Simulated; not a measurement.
**Run report: C$_{2}$H$_{5}$AlBr, single-point calculation**

System: C$_{2}$H$_{5}$AlBr, multiplicity 6.
Method: UKS PBE0-DH/pcseg-2.

Some settings of this run were made unusual or wrong on purpose. The geometry comes from this level: PBE0-D4/def2-TZVP. Figures and captions count atoms from 1; the log counts them from 0 in places.

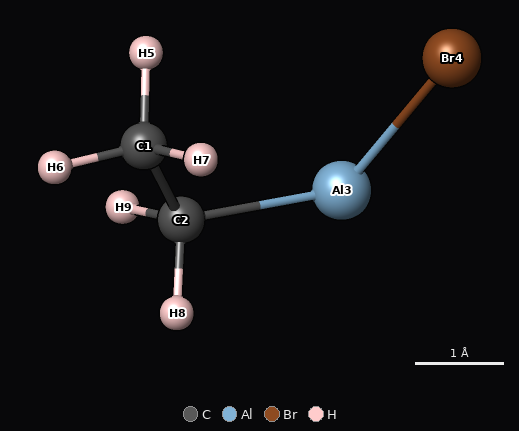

Fig. 1: The structure as given in the input (ball-and-stick view, seen at a tilt; atoms are numbered from 1 in the order of the input). Sticks mark near contacts. Bond lengths as drawn: Al–Br 2.29 Å, Al–C 1.98 Å, C–C 1.52 Å and C–H 1.09 to 1.10 Å.

The input
```yaml
crystal:
  periodic: [false, false, false]
  atoms:
    - {symbol: C, position_ang: [-0.509350, 0.790946, 0.158647]}
    - {symbol: C, position_ang: [0.362183, -0.346125, 0.681223]}
    - {symbol: Al, position_ang: [0.964410, -1.649452, -0.683360]}
    - {symbol: Br, position_ang: [0.372503, -1.227683, -2.855688]}
    - {symbol: H, position_ang: [-1.427878, 0.418888, -0.300500]}
    - {symbol: H, position_ang: [-0.797611, 1.473405, 0.964513]}
    - {symbol: H, position_ang: [0.007192, 1.379855, -0.602296]}
    - {symbol: H, position_ang: [1.271485, 0.036195, 1.161944]}
    - {symbol: H, position_ang: [-0.154434, -0.922429, 1.458416]}
basis:
  gaussian: {orbitals: pcseg-2}
magnetization: {spin_polarized: true, initial_magnetization: 5}
hamiltonian: {xc: {name: PBE0-DH}}
output: {forces: true}
```

Hardware: 4 threads of Intel Xeon @ 2.80GHz, 23 GiB of memory available, shared host.

Command:
```bash
dft run in.yaml --threads 4 --pin off --events-out ev --progress --plain --max-ram 10444MiB
```

Output
```
Functional definition: PBE0-DH
  name "PBE0-DH"
  cite "Brémond & Adamo, J. Chem. Phys. 135, 024106 (2011) doi:10.1063/1.3604569"
  cite "Perdew, Burke & Ernzerhof, Phys. Rev. Lett. 77, 3865 (1996) doi:10.1103/PhysRevLett.77.3865"
  parameter a = 1/2
  parameter c = 1/8
  exchange = (1 - a)*pbe_x + a*exact_x
  correlation = (1 - c)*pbe_c + c*(mp2_os + mp2_ss)
1252 factors; integrals over basis functions are off by at most 7.7e-4 eV
mean field evaluation 1: about -78749.5295 eV, gradient 5.1e1 eV
mean field evaluation 2: about -78749.6791 eV, gradient 5.1e1 eV
mean field evaluation 4: about -78769.0629 eV, gradient 1.6e1 eV
mean field evaluation 8: about -78770.7501 eV, gradient 9.2e-1 eV
mean field evaluation 16: about -78770.7707 eV, gradient 1.3e-2 eV
mean field evaluation 32: about -78770.7709 eV, gradient 3.6e-4 eV
mean field evaluation 64: about -78770.7674 eV, gradient 3.7e-1 eV
mean field evaluation 96: about -78762.8313 eV, gradient 2.9e0 eV
mean field -78770.77086305 eV, -2894.7724364708 hartree, gradient 7.6e-6 eV, S^2 8.759464; 4 other end points of the search recorded, 0 dependent functions left out
16 core orbitals not correlated, not the lowest: weight in the atoms' cores, before any rotation towards them, 0.999 or more for the frozen orbitals, at most 0.000 for the correlated occupied ones
reference -78770.77089145 eV, -2894.7724375147 hartree; 19, 14 occupied and 172, 177 virtual orbitals, 1252 factors
second order -19.11603327 eV of doubles, -0.00000000 eV of singles
the calculation of the forces begins
Total energy: -78773.16039561 eV, -2894.8602501729 hartree
Atom 0 at    -0.509350     0.790946     0.158647 Å, force     0.533314    -1.143781    -1.036346 eV/Å
Atom 1 at     0.362183    -0.346125     0.681223 Å, force    -1.949335     4.162613     4.202717 eV/Å
Atom 2 at     0.964410    -1.649452    -0.683360 Å, force     1.589342    -2.118930     1.545156 eV/Å
Atom 3 at     0.372503    -1.227683    -2.855688 Å, force    -0.823823     0.316561    -4.032199 eV/Å
Atom 4 at    -1.427878     0.418888    -0.300500 Å, force     0.035562    -0.091422     0.197812 eV/Å
Atom 5 at    -0.797611     1.473405     0.964513 Å, force     0.168284    -0.100744     0.470724 eV/Å
Atom 6 at     0.007192     1.379855    -0.602296 Å, force     0.130795    -0.018516     0.184607 eV/Å
Atom 7 at     1.271485     0.036195     1.161944 Å, force     0.597082    -0.224396    -0.868626 eV/Å
Atom 8 at    -0.154434    -0.922429     1.458416 Å, force    -0.281221    -0.781385    -0.663845 eV/Å
Dipole moment:    -0.308949     0.461181    -0.097971 e Å
```

What the run reported

- outcome: converged
- total energy: −78773.1604 eV
- mean-field energy: −78770.7709 eV
- ⟨S²⟩: 8.759
- SCF solution under orbital rotations: stable
- largest force (length of the vector): 6.228 eV/Å
- dipole moment: 2.71 D
- wall time: 31 s (CPU time 1.9 min)
- peak memory: 1.1 GiB

This input holds a deliberate fault: spin. The run converged all the same; its numbers are those of the faulty input and shouldn't be used.
